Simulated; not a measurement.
# Dielectric function of Li₂O

Li₂O in the cubic space group Fm3̄m, a = 4.579 Å. The run used PBEsol, from independent transitions between the bands, on a mesh of 12 × 12 × 12 k-points with the bands interpolated in between, with Gaussian lines of 0.17 eV full width.

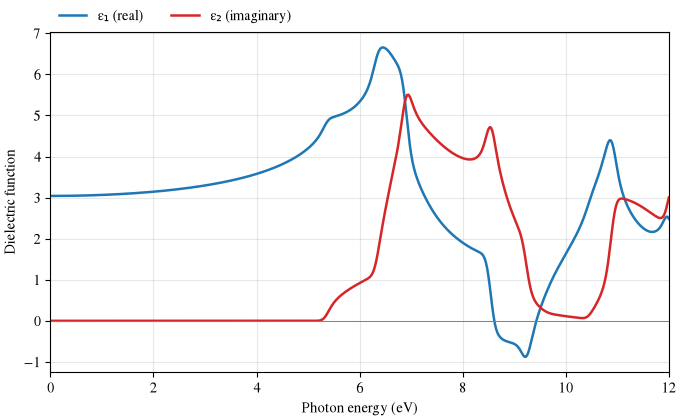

## Exercises

1. What refractive index does the plot give for light well below the gap?
2. At which photon energy is ε₂ largest?

## Answers

1. √3.04 = 1.74.
2. At 7.0 eV.

No excitons are included, and in a crystal with so wide a gap they dominate the measured onset. Local fields are left out too. The smallest gap of all, 4.88 eV, is indirect; the weak absorption that sets in there needs phonons and is missing here. PBEsol as a rule gives too small gaps, so direct absorption probably starts at a higher energy in the real crystal.

Values given without a source come from calculations.

The run (SCF, optical response and bands, PBEsol, Li2O, 3 atoms, k-mesh 8×8×8, cutoff 420 eV, dense mesh 12×12×12) took 3.7 s on 4 threads of Arm Neoverse V1, shared host.
